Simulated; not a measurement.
# Formation energy of V_H(2) in BeH₂

An H vacancy (V_H(2)) in BeH₂ (Ibam), in a supercell of 72 atoms, by PBEsol. The number in brackets tells inequivalent sites apart, in the order of the run's input. Formation energies are given with chemical potentials of the pure elements. For H this is the H-rich limit, where the defect costs the most; under Be-rich conditions every energy is 0.09 eV lower. The solid line is the lowest formation energy, dotted lines continue each charge state, and the slope is the charge.

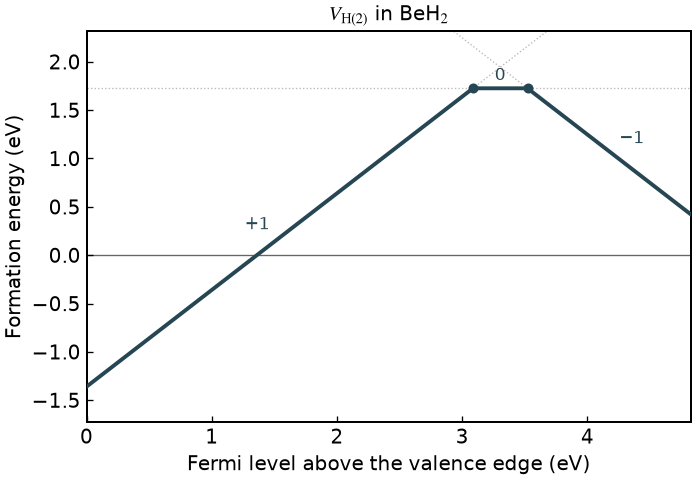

As the Fermi level rises through the gap, the lowest state goes +1 → 0 → −1. The transition levels are ε(+1/0) = 3.09 eV and ε(0/−1) = 3.52 eV, counted from the valence edge. The formation energy is negative below about 1.4 eV; the crystal would take up the defect until the Fermi level leaves that range.

Charge states from +1 to −1 were run. The corrections for finite cell size reach 0.51 eV. The gap of 4.83 eV is that of PBEsol, which is as a rule too small; with a hybrid functional levels can move by an eV or more too. The host's structure is taken as given; whether BeH₂ has it at room conditions isn't tested.

Unless a measurement is named, the values are calculated.

Measured cost of this study's runs, whether or not they are used above, all on 4 threads of Arm Neoverse V1, shared host:

| run | level | formula | atoms | charge | k-mesh | cutoff | runs | wall time |
| --- | --- | --- | --- | --- | --- | --- | --- | --- |
| relaxation of atoms | PBEsol | Be24H47 | 71 | -1 | 1×1×1 | 420 eV | 1 | 18 s |
| relaxation of atoms | PBEsol, spin-polarised | Be24H47 | 71 | 0 | 1×1×1 | 420 eV | 1 | 33 s |
| relaxation of atoms | PBEsol | Be24H47 | 71 | +1 | 1×1×1 | 420 eV | 1 | 40 s |
| relaxation of atoms | PBEsol | BeH2 | 72 | 0 | 1×1×1 | 420 eV | 1 | 6.7 s |
| SCF and bands | PBEsol | BeH2 | 18 | 0 | 8×8×8 | 420 eV | 2 | 31 to 33 s each |
| SCF, from a saved state | PBEsol | Be24H47 | 71 | -1 | 2×2×2 | 420 eV | 1 | 17 s |
| SCF, from a saved state | PBEsol, spin-polarised | Be24H47 | 71 | 0 | 2×2×2 | 420 eV | 2 | 32 s each |
| SCF and fields at the nuclei, from a saved state | PBEsol, spin-polarised | Be24H47 | 71 | 0 | 2×2×2 | 420 eV | 1 | 40 s |
| SCF, from a saved state | PBEsol | Be24H47 | 71 | +1 | 2×2×2 | 420 eV | 1 | 16 s |
| SCF | PBEsol | BeH2 | 72 | 0 | 2×2×2 | 420 eV | 1 | 11 s |
| place-levels (post-processing) | PBEsol | Be24H47 | 71 | 0 | – | – | 1 | 0.39 s |

Each time is that of one step. Some steps read the files of earlier runs, which need not all be listed here.
